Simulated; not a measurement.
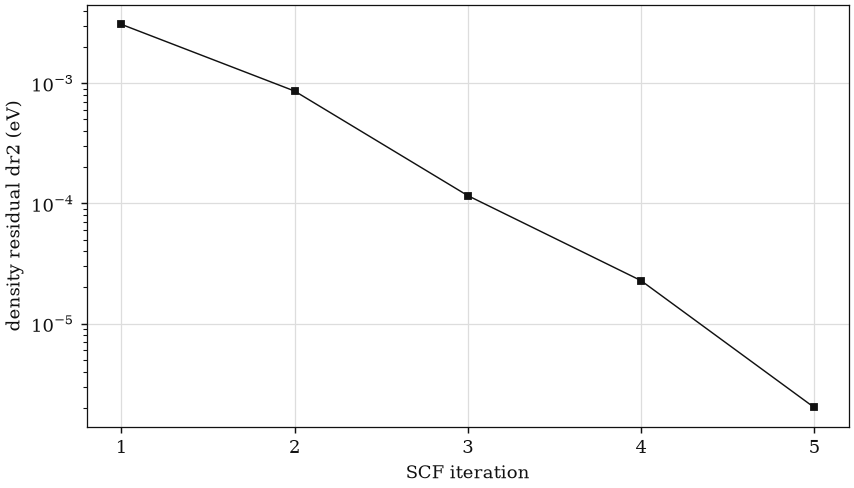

The plot shows the SCF iterations of a calculation: density residual dr2. The starting density is a sum of atomic densities corrected by a trained network.

LaO2F2 (5 atoms in the cell), run with an electronic-structure code.

```
crystal:
  lattice:
    - [-2.2117766549, 2.2117766549, 3.4451224655]
    - [2.2117766549, -2.2117766549, 3.4451224655]
    - [2.2117766549, 2.2117766549, -3.4451224655]
  atoms:
    - { symbol: La, position: [0.0, 0.0, 0.0] }
    - { symbol: O, position: [0.25, 0.75, 0.5] }
    - { symbol: O, position: [0.75, 0.25, 0.5] }
    - { symbol: F, position: [0.6733213726, 0.6733213726, 0.0] }
    - { symbol: F, position: [0.3266786274, 0.3266786274, 0.0] }
  symmetry: { detect: false }
basis:
  ecutwfc: 420
kpoints:
  mp_grid: { grid: [18, 18, 18] }
hamiltonian:
  xc: pbe
scf:
  occupations: { method: gaussian, width: 0.1 }
output:
  forces: true
  eigenvalues: true
  stress: true
```

Command:
```bash
dft run input.yaml --threads 1 --pin off --max-ram 2560MiB --backend cpu --events-out ev --progress --plain --runs-dir out
```

Question: Was self-consistency reached?

Answer: It was still iterating, at step 5, when the time limit ended it. The residual is still falling at the last step (down to 2 × 10⁻⁶).

The run behind this (5 atoms in its input) was stopped at its time limit after 5.6 min of wall time on one thread of AMD EPYC 7R43 (Zen 3), with a peak memory of 2.4 GiB. The host was shared, so the time is rough. The program was a development build.
